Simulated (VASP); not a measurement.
# Rb₂MnF₆: which moments are parallel?

Rb₂MnF₆ in the cubic space group Fm3̄m. Collinear spins, PBEsol+U in VASP. Arrows show the moments; their direction in space is only a way to draw them. Other atoms are drawn small. Thin lines mark a cell that repeats in the calculation.

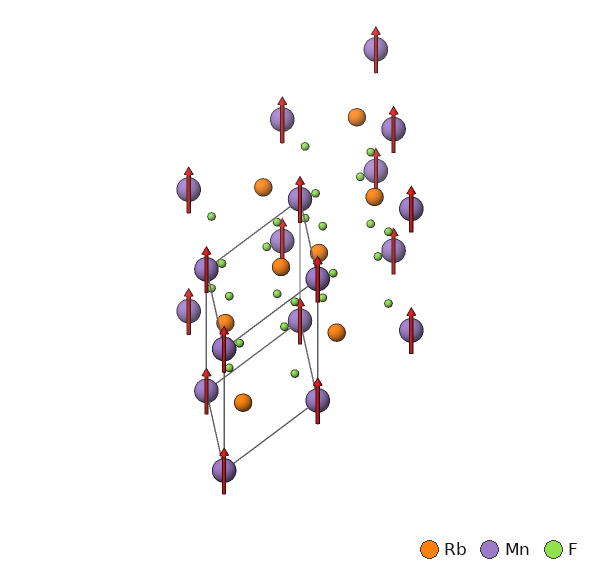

The Mn atoms carry 2.83 μB each, as VASP attributes them to the atoms. The cell that ran holds one such atom, so the moments of all Mn atoms are parallel by construction. Whether this order is the lowest in energy takes runs of other orders to tell.

Run time: 68 s on 2 MPI ranks of Intel Xeon Platinum 8488C (Sapphire Rapids), shared host (VASP, SCF, PBEsol+U, spin-polarised, Rb2MnF6, 9 atoms, k-mesh 4×4×4, cutoff 480 eV).
